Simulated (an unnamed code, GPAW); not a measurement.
# Cost against accuracy in the optics of Mn2ZnAsP (model structure), part 2 of 2

Aim: to see which settings the spectrum of Mn2ZnAsP (model structure) depends on, and what each costs. The structure is a model built here, which may or may not match a known phase. It was built so: 1 of the 2 As atoms of the cell replaced by P in the P-3m1 structure of Mn2ZnAs2. The cell is first relaxed with the unnamed code.

GPAW 26.7.0; DFT, LDA, plane-wave PAW (GPAW data sets), scalar-relativistic, RPA, optical limit.

So far. Step 3 (Ground state): There are states at the Fermi level within the smearing, so the occupations stay smeared and the carriers get a Drude term.

## (7) One more variant

In this try the input is made faulty on purpose, to show what that does.

df.py reads:

```python
from gpaw.response.df import DielectricFunction

df = DielectricFunction('full.gpw', frequencies={'type': 'nonlinear', 'domega0': 0.03, 'omega2': 8},
                        ecut=50,
                        eta=0.15,
                        nbands=50,
                        rate=0.1,
                        intraband=False,
                        txt='df.txt')
for direction in ['x']:
    df.get_dielectric_function(xc='RPA', direction=direction, filename=f'df_{direction}.csv')
```

Run with:

```sh
> OMP_NUM_THREADS=1 python df.py
```

Numbers of over 12 decimals in the logs are rounded to 6 here.

The program printed:

```text
Using integrator: PointIntegrator
NonLinearFrequencyDescriptor(from 0.000 to 100.485 eV, 541 points)
Nonperiodic BCs:  [False False False]
Using integrator: PointIntegrator
NonLinearFrequencyDescriptor(from 0.000 to 100.485 eV, 541 points)
Nonperiodic BCs:  [False False False]

Calculating chi0 body with:
    Ground state adapter containing:
    Number of spins: 2
    Number of kpoints: 864
    Number of irreducible kpoints: 242
    Number of completely occupied states: 23
    Number of partially occupied states: 29

    Linear response parametrization:
    q_c: [0.0, 0.0, 0.0]
    Number of frequency points: 541
    Planewave cutoff: 50.0
    Number of bands: 50
    Number of planewaves: 55
    Broadening (eta): 0.15

Integrating chi0 body.

Symmetries of q_c:
    Direct symmetries (Uq -> q): 2
    Indirect symmetries (TUq -> q): 2
In total 4 allowed symmetries.

242 groups of equivalent kpoints. 71.990741% reduction.

Integral kind: spectral function

Calculating chi0 optical extensions with:
    Ground state adapter containing:
    Number of spins: 2
    Number of kpoints: 864
    Number of irreducible kpoints: 242
    Number of completely occupied states: 23
    Number of partially occupied states: 29

    Linear response parametrization:
    Number of frequency points: 541
    Planewave cutoff: 50.0
    Number of bands: 50
    Number of planewaves: 55
    Broadening (eta): 0.15
Integrating chi0 head and wings.

Symmetries of q_c:
    Direct symmetries (Uq -> q): 2
    Indirect symmetries (TUq -> q): 2
In total 4 allowed symmetries.

242 groups of equivalent kpoints. 71.990741% reduction.

Integral kind: spectral function wings
```

The run finished. A setting was moved off its sound value on purpose, so it serves as a test and not as the result.

The fault put into the input: the carriers' term left out of a metal.

The cure is to go back to the base run's input.

The runs together. The Im ε by photon energy; read off at these points:

```
photon energy (eV)  sound run  this run
                 1       33.6      31.2
                 2       23.0      22.7
                 3       13.4      13.3
                 4       8.78      8.74
                 5       7.81      7.79
                 6       7.62      7.61
                 7       4.10      4.09
                 8       5.03      5.02
                 9       4.20      4.20
                10       3.11      3.11
                11       2.16      2.16
                12       1.69      1.69
                13       1.43      1.43
                14       1.15      1.15
```

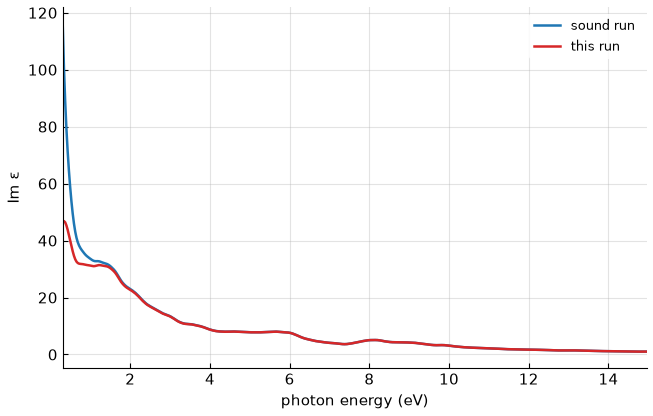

Im ε against photon energy.

## (8) Broadening, 0.02 eV

Only the lines' width or shape changes, not the transitions.

Edit df.py of step 7 so:

```diff
@@ -4,6 +4,5 @@
                         ecut=50,
-                        eta=0.15,
+                        eta=0.02,
                         nbands=50,
                         rate=0.1,
-                        intraband=False,
                         txt='df.txt')
```

Run with:

```sh
> OMP_NUM_THREADS=1 python df.py
```

The program printed:

```text
Using integrator: PointIntegrator
NonLinearFrequencyDescriptor(from 0.000 to 100.485 eV, 541 points)
Nonperiodic BCs:  [False False False]
Using integrator: PointIntegrator
NonLinearFrequencyDescriptor(from 0.000 to 100.485 eV, 541 points)
Nonperiodic BCs:  [False False False]
Using integrator: PointIntegrator

Calculating chi0 body with:
    Ground state adapter containing:
    Number of spins: 2
    Number of kpoints: 864
    Number of irreducible kpoints: 242
    Number of completely occupied states: 23
    Number of partially occupied states: 29

[...]
Integral kind: spectral function wings

Calculating drude chi0 with:
    Number of frequency points:541
    Plasma frequency decay rate: 0.1 eV

    Ground state adapter containing:
    Number of spins: 2
    Number of kpoints: 864
    Number of irreducible kpoints: 242
    Number of completely occupied states: 23
    Number of partially occupied states: 29

Symmetries of q_c:
    Direct symmetries (Uq -> q): 2
    Indirect symmetries (TUq -> q): 2
In total 4 allowed symmetries.

242 groups of equivalent kpoints. 71.990741% reduction.

Integral kind: intraband
Plasma frequency:
[[3.48-0.j 0.  +0.j 0.  +0.j]
 [0.  +0.j 3.48+0.j 0.01-0.j]
 [0.  +0.j 0.01-0.j 1.68-0.j]]
```

The Im ε has structure finer than the step of the table below, so its rows give means over 1 eV, whole bins alone (the curve runs from 0.305 to 15.0 eV). Peaks (eV: height): broadening, 0.02 eV 0.8: 42.2, 1.2: 40.6, 1.6: 37.0.

The runs together. Table of Im ε by photon energy; means over each step:

```
photon energy (eV)  base run  broadening, 0.02 eV
                 1      36.1                 38.3
                 2      23.3                 24.5
                 3      13.4                 13.3
                 4      9.04                 8.94
                 5      7.89                 7.95
                 6      7.13                 7.43
                 7      4.19                 3.86
                 8      4.65                 4.83
                 9      4.09                 4.15
                10      3.01                 2.99
                11      2.16                 2.10
                12      1.71                 1.69
                13      1.42                 1.40
                14      1.16                 1.13
```

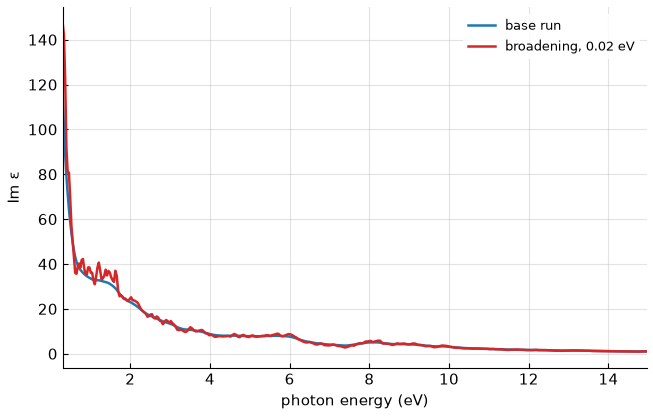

Im ε, plotted against photon energy.

## (9) Results

The carriers' damping of 0.1 eV is typed, not computed; it shapes the response at the lowest energies. The magnetic state comes from one start and need not be the lowest. In this version of GPAW the matrix elements of the optical limit are incomplete, which can lower ε − 1 by up to a tenth where first-row anions or d states rule, and shift it by more in d metals. GPAW's carrier term has the form −ωp²/(ω + i·rate)², which damps like twice the rate and fails at low energy, so the curves leave the lowest energies out. In the base run the sum runs over mesh points 0.18 Å⁻¹ apart with no interpolation, so peaks are partly noise of the mesh, and the Drude plasma energy, a sum over the Fermi surface, isn't converged.

[Machine, clock and banner lines and Python warnings are left out of the logs.]

[Logs are printed without paths, hosts, clocks, repeated set-up lines and the standing remarks that a program may print on its own settings, such as how far it seeks lower states.]

[Hosts, paths, dates, database ids (printed as entryN), source tags and the programs' standing remarks are cut or masked in the printed files.]
